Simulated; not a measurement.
# Magnons of MnF₃

MnF₃ in the monoclinic space group P2/m, with a = 5.329 Å, b = 3.829 Å, c = 5.363 Å and β = 90.0°. Magnons computed with LDA with a Hubbard term (U − J = 4.0 eV on Mn, a chosen value on which the result depends), from exchange couplings between the atomic moments.

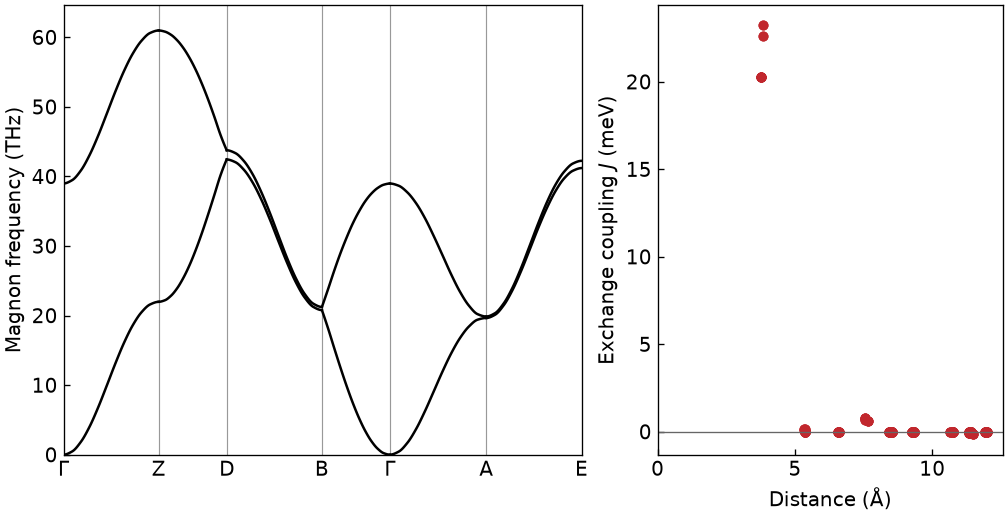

The order computed is ferromagnetic, with moments of 3.44 μB on Mn. Of the magnetic orders that were compared for this material it has the lowest energy; the real crystal may still order differently. Two branches, one for each magnetic atom of the cell, reach up to 60.98 THz, at Z. From Γ towards Z the lowest branch starts as the square of the wavevector, as it should in a ferromagnet; the stiffness in that direction is about 350 meV Å². The right-hand panel shows the strongest couplings. The largest, 23.2 meV between Mn atoms 3.83 Å apart, favours parallel moments. Energies are minus the sum of J e·e′ over all pairs, each counted twice, with unit vectors e. The calculation is adiabatic: no gap from magnetic anisotropy, and no damping, which in a metal can wash out the upper branches.

Whether MnF₃ takes this structure at room conditions isn't tested here.

Cost of the run (SCF, exchange couplings and bands, from a saved state, LDA+U, spin-polarised, MnF3, 8 atoms, k-mesh 6×8×6, cutoff 420 eV): 43 min of wall time on 4 threads of Arm Neoverse V2, shared host. The earlier runs whose files it reads are not counted.
